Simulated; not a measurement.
# Charge state +1 of V_Li in Li2O (Fm-3m), part 2 of 2

Aim: the structure, spin and electronic states of V_Li in Li2O (Fm-3m) with charge +1. The model is a cell of 81 host atoms with 1 Li taken out.

Plane-wave PAW DFT, PBEsol; relaxation and single points of a defect supercell at fixed charge in a uniform background.

So far: The structure; Relaxation, PBEsol.

## Step 2: Relaxation, PBEsol (continued)

Level of this step: plane-wave PAW DFT, PBEsol; relaxation of all atoms of a defect supercell at fixed charge in a uniform background; PAW set soft_1.

Step by step:

| step | energy less that of the first step (eV) | largest force component (eV/Å) |
| --- | --- | --- |
| 1 | 0.0000 | 1.0627 |
| 2 | -0.8496 | 0.5988 |
| 3 | -1.4191 | 0.0883 |
| 4 | -1.4304 | 0.0239 |
| 5 | -1.4309 | 0.0182 |

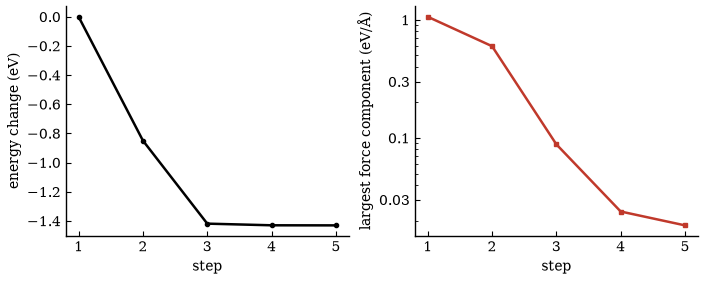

Energy and largest force along the relaxation.

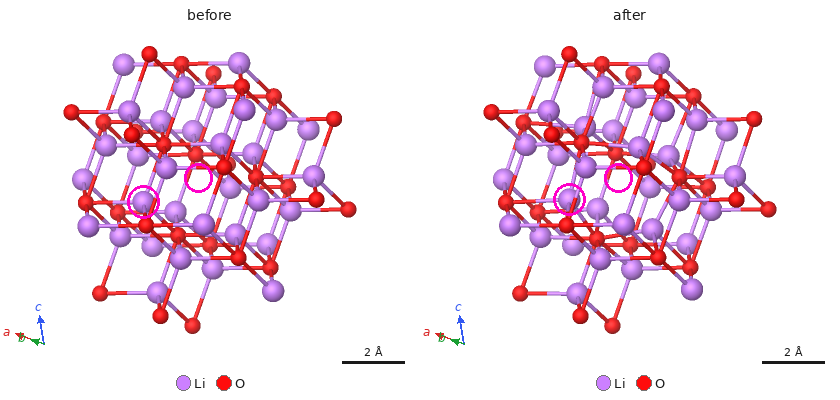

Before and after: the atoms that start within 5 Å of the centre. Li49, which moves most, is ringed if it is among them. A ring with no atom in it marks the empty centre.

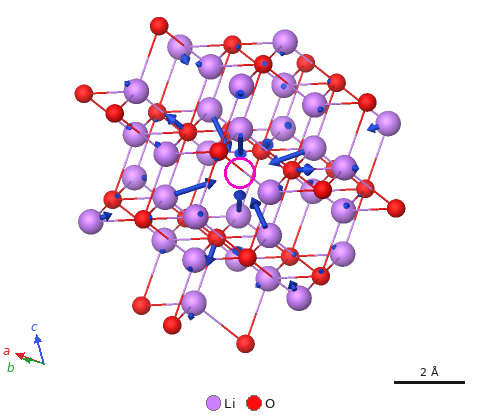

Displacements in the relaxation from the typed sites near the centre, exaggerated, the mean shift taken out; the longest in the cell stands for 0.24 Å. A ring marks the centre wherever it is empty.

The atoms that moved most (Å, from the sites as typed, ahead of the random displacement, the mean shift of all atoms taken out):

| atom | dx | dy | dz | length |
| --- | --- | --- | --- | --- |
| Li49 | -0.002 | -0.001 | -0.239 | 0.239 |
| Li25 | -0.236 | -0.001 | -0.003 | 0.236 |
| Li43 | -0.002 | -0.232 | -0.002 | 0.232 |
| Li22 | -0.004 | 0.205 | -0.004 | 0.205 |
| Li16 | -0.004 | -0.003 | 0.205 | 0.205 |
| Li40 | 0.204 | -0.003 | -0.004 | 0.204 |
| O53 | 0.072 | 0.073 | 0.072 | 0.126 |
| O50 | -0.071 | -0.071 | 0.069 | 0.122 |

The largest force component ends at 0.0182 eV/Å, within the tolerance of 0.02 eV/Å. The energy fell by 1.43 eV, counted from the randomly displaced start.

The atoms nearest to the centre after the run:

| atom | distance (Å) |
| --- | --- |
| Li49 | 2.049 |
| Li25 | 2.058 |
| Li43 | 2.062 |
| Li22 | 2.080 |
| Li40 | 2.080 |
| Li16 | 2.085 |
| O50 | 2.099 |
| O44 | 2.104 |
| O26 | 2.106 |
| O53 | 2.113 |

## Step 3: Single point on the relaxed structure

Defect states can disperse in a cell of this size, so the energy is taken again at a 2×2×2 shifted mesh, on the relaxed structure. This run also reports how far each state near the gap is spread.

The sampling is now a 2×2×2 shifted mesh.

qp1.point/input.yaml reads:

```yaml
crystal:
  checkpoint: "../qp1.relax_smeared.run"
  host: checkpoint
total_charge: 1
basis:
  ecutwfc: 420
  xc_grid: 2
hamiltonian:
  xc: pbesol
  pseudopotentials: { kind: paw, paw: { folder: soft_1 }, xc_functional: pbe }
kpoints:
  mp_grid: { grid: [2, 2, 2], shift: [0.5, 0.5, 0.5] }
scf:
  occupations: { method: fermi_dirac, width: 0.01 }
  max_iter: 100
output:
  forces: true
  eigenvalues: true
  charged_corrections:
    epsilon: 2.94
    static_epsilon: 7.44
    defect_position: [0.25, 0.583333, 0.583333]
  eigenstates: { localisation: true }
  populations: true
  band_densities: [{ bands: [v1, v1] }, { bands: [c1, c1] }]
  write_density: true
  write_potential: true
  volumetric_format: npy
checkpoint:
  read: "../qp1.relax_smeared.run"
  write: "../qp1.point.run"
  compress: false
  write_wavefunctions: false
  write_every: 100000
```

Command:

```sh
$ dft run input.yaml --threads 4 --pin off --max-ram 7536MiB --backend cpu --events-out ev --progress --plain --runs-dir out
```

Numbers of over 12 decimals in the logs are rounded to 6 here.

What it wrote:

```text
[...]
crystal.checkpoint: the structure is that of <dir>, a `relax` run, at its step 5: its result, under pbesol at a charge of 1 e; 80 atoms read, 0 with a starting moment; crystal.structure_sha256 for this input is
[...]
Crystal: 80 atoms, lattice volume = 647.690 Å³
Basis set: ecut = 420 eV, 12627 PW (Γ), exchange–correlation on 144×144×144 points (8 copies of the dense FFT grid, shifted against one another)
Bands: 240, of which v1, the nominal top of the filled ones, is band 160 counted from 1 (159 counted from 0)
Symmetry: 1 space group operations
[...]
k-points: 4 of 8 (time reversal used)
[...]
Stability of the state it starts from, as read at its close in the unpolarized treatment: not read negative (Ritz values of 1 − χ₀K, real part plus size of imaginary part, from 1.0 to 1.1, by its mixing steps under no symmetry)
[...]
iter 1 solved again at ethr=2.82e-6 eV; its pass at ethr=3.10e-3 eV (dr2=9.03e-3 eV) is discarded
[...]
SCF iter   8: F=-25983.001221 eV  HF=-25983.001221 eV  |F-HF|=3.06e-9  |Δ(HF+E_count)|=  1.42e-10  Δρ=8.73e-7  dr2=8.16e-9  ethr=3.13e-11  ⟨swp⟩=24.8  Hψ=7466  notcnv=0
SCF 1 converged in 8 iterations: F = -25983.001221 eV  dr2 = 8.16e-9
[...]
SCF converged after 8 iterations
Free energy (F): -25983.001221 eV
[...]
Internal energy: -25982.985603 eV  (E = F + TS)
E sigma→0 (E₀):  -25982.993412 eV
Entropy (-TS):   -0.015619 eV (-0.195 meV/atom)
Fermi energy:    2.669779 eV
[...]
--- Forces (eV/Å), atoms counted from 1 ---
  atom   1  Li     0.00032150     0.00757902     0.00093013
  atom   2  Li     0.00076849    -0.01012752    -0.00373587
  [... 13 atoms left out ...]
  atom  16  Li     0.00233911    -0.00383643     0.00293230
  [... 5 atoms left out ...]
  atom  22  Li     0.00106980     0.00155656     0.00231560
  [... 2 atoms left out ...]
  atom  25  Li     0.01489328     0.00134158     0.00765455
  atom  26  O     -0.00885569     0.01064054     0.01176827
  [... 13 atoms left out ...]
  atom  40  Li     0.00577500    -0.00400610     0.00302465
  [... 2 atoms left out ...]
  atom  43  Li     0.00621950     0.00505595     0.00695620
  atom  44  O      0.01026493    -0.00757431     0.01120002
  [... 4 atoms left out ...]
  atom  49  Li     0.00554154     0.00072041     0.02038779
  atom  50  O      0.01120804     0.01063263    -0.01025099
  [... 2 atoms left out ...]
  atom  53  O     -0.01323449    -0.01281302    -0.01462064
  [... 27 atoms left out ...]
  max |Σ_I F_I| component: 1.61e-6 eV/Å
--- Charged-cell corrections in eV (Makov–Payne, q = +1.000 e, ε = 2.940 of the electrons, 7.440 with the ions) ---
[...]
E_corr1          = +0.817507  (monopole, q²α_M/2εL)
  F Makov-Payne    = n/a  (the rows are of the electrons' constant alone; dft place-levels tells what screens the charge)
[...]
--- Band table (eV) ---
[...]
[... further k-points left out ...]
--- Löwdin populations: 80 sites ---
  site symbol       q [e]
     0     Li      2.2790
     1     Li      2.2786
  [... 13 atoms left out ...]
    15     Li      2.2735
  [... 5 atoms left out ...]
    21     Li      2.2735
  [... 2 atoms left out ...]
    24     Li      2.2733
    25      O      7.2211
  [... 13 atoms left out ...]
    39     Li      2.2735
  [... 2 atoms left out ...]
    42     Li      2.2733
    43      O      7.2209
  [... 4 atoms left out ...]
    48     Li      2.2732
    49      O      7.2212
  [... 2 atoms left out ...]
    52      O      7.2280
  [... 27 atoms left out ...]
  spilling = 0.012707 (of n_electrons = 320.000000)
--- Band densities, each state counted as filled ---
  window                                       electrons  max residual (eV)  cut levels
  bands: [v1, v1]                               2.000000             2.8e-6           0
  bands: [c1, c1]                               2.000000             2.8e-6           0
```

The job ended after 44 s (4 threads of Intel Xeon 6975P-C (Granite Rapids), shared host; peak memory 3.1 GiB; 2.7 min of CPU time).

In the SCF lines HF is the Harris–Foulkes energy and dr2 the Hartree energy of the density residual, in eV; the loop may stop once dr2 is under the threshold and the program's other checks hold. Hψ counts applications of the Hamiltonian.

Under PBEsol at a 2×2×2 shifted mesh the largest force component on this structure is 0.02 eV/Å.

From eigenstates.tsv, first k-point; energies on the run's zero. The participation number counts the atoms that a state is spread over, of 80; bands count from 0.

| spin | band | energy (eV) | occupation | participation | largest share on | share |
| --- | --- | --- | --- | --- | --- | --- |
| both | 153 | 2.471 | 2.00 | 21.4 | O53 | 0.13 |
| both | 154 | 2.471 | 2.00 | 24.9 | O26 | 0.09 |
| both | 155 | 2.472 | 2.00 | 23.2 | O44 | 0.10 |
| both | 156 | 2.550 | 2.00 | 27.7 | O50 | 0.08 |
| both | 157 | 2.550 | 2.00 | 28.4 | O53 | 0.10 |
| both | 158 | 2.551 | 2.00 | 27.8 | O44 | 0.10 |
| both | 159 | 2.737 | 0.00 | 32.9 | O50 | 0.05 |
| both | 160 | 2.739 | 0.00 | 32.9 | O44 | 0.05 |
| both | 161 | 8.404 | 0.00 | 77.1 | Li49 | 0.02 |
| both | 162 | 8.493 | 0.00 | 73.6 | Li54 | 0.02 |
| both | 163 | 8.556 | 0.00 | 74.2 | Li63 | 0.02 |

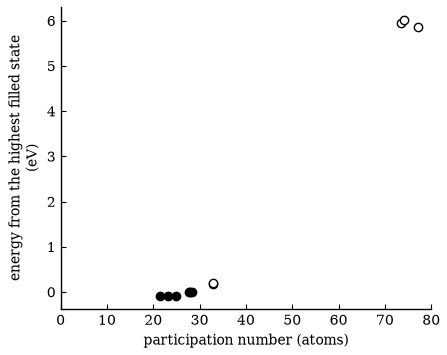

States next to the filling edge at the first k-point: energy against spread. Filled marks are occupied, open marks empty.

Valence electrons by atom (Löwdin), nearest atoms first, with the excess over far atoms of the same element, which can also hold differences between inequivalent host sites (the log counts sites from 0):

| atom | distance from the centre (Å) | electrons | excess |
| --- | --- | --- | --- |
| Li49 | 2.05 | 2.273 | -0.005 |
| Li25 | 2.06 | 2.273 | -0.005 |
| Li43 | 2.06 | 2.273 | -0.005 |
| Li22 | 2.08 | 2.274 | -0.005 |
| Li40 | 2.08 | 2.274 | -0.005 |
| Li16 | 2.09 | 2.274 | -0.005 |
| O50 | 2.10 | 7.221 | -0.013 |
| O44 | 2.10 | 7.221 | -0.013 |

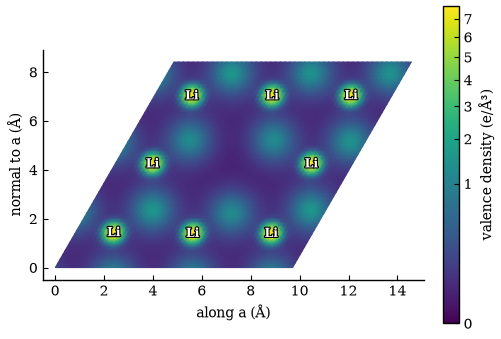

Valence density in the ac plane at fractional y = 0.583, through the centre, with atoms of Li within 0.45 Å of it. It is the smooth field of the valence electrons, not physical close to the nuclei. The colour scale is stretched toward low values.

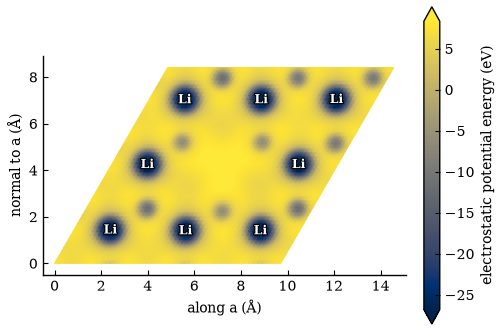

Electrostatic potential energy in the ac plane at fractional y = 0.583, through the centre, with atoms of Li within 0.45 Å of it. With pseudopotentials it is smooth inside the atoms' cores, unlike the true potential.

From the caveats of place-levels on the PBEsol run of this state at a 2×2×2 shifted mesh, each cut to its opening words:

- charge +1: how wide its charge is, is not read beside other atoms or cores, and a band state would take no correction
- charge +1: a band-filling correction moves a carrier to the host's band edge, which changes its energy by -0.237 eV
- charge +1: its displacements don't fall off away from the defect: farther atoms stand 0.017 Å off the host's places

## Step 4: Outcome

- charge: +1
- total moment: none, the run has no spin polarisation
- energy gained in the first finished relaxation of this state as set up: 1.43 eV, from the randomly displaced start
- largest displacement from the ideal sites: 0.24 Å
- atoms nearest to the centre: Li 2.05, Li 2.06, Li 2.06, Li 2.08, Li 2.08, Li 2.09, O 2.10, O 2.10, O 2.11, O 2.11 Å
- states at the filling edge: filled in part

What this shows: At charge +1 the cell relaxes by 1.43 eV from its start (a figure that depends in part on that start) in its first finished relaxation; after the last one (PBEsol) atoms stand up to 0.24 Å from the ideal sites. place-levels (PBEsol) holds charge +1 at 0 μB (lowest) and 2 μB (0.01 eV over the lowest), and puts (+1/0) at 0.00 eV (with band filling) above the valence top, with a gap of 4.88 eV. The energy fell by 1.431 eV from the randomly displaced start; against the sites as typed, Li49 ends farthest off, by 0.24 Å, once the mean shift is taken out. Against a neutral run at the same places, place-levels reads the difference in charge as wide (3.50 Å where it is widest against the cell, wide from 1.37 Å); the carrier so read can be that of either run. Under PBEsol at a 2×2×2 shifted mesh, some levels at the filling edge are filled in part, under a smearing of 0.01 eV. Under PBEsol at a 2×2×2 shifted mesh, the place-levels run that reads this state adds a band-filling term of -0.24 eV, which it does where it finds carriers beyond a band edge of the host. Fixed occupations did not converge here, and a width of 0.01 eV did. Limits: PBEsol makes the gap too small and tends to spread out bound carriers.

[Logs are printed without paths, hosts, clocks, repeated set-up lines and the standing remarks that a program may print on its own settings, such as how far it seeks lower states.]

[Hosts, paths, dates, database ids (printed as entryN), source tags and the programs' standing remarks are cut or masked in the printed files.]

[A defect's name tells the site on which it was built; relaxed atoms can leave that site.]

[For some hosts the program warned that the k-mesh of the response run may be too coarse for force constants and the static dielectric constant; such warnings are not shown here.]
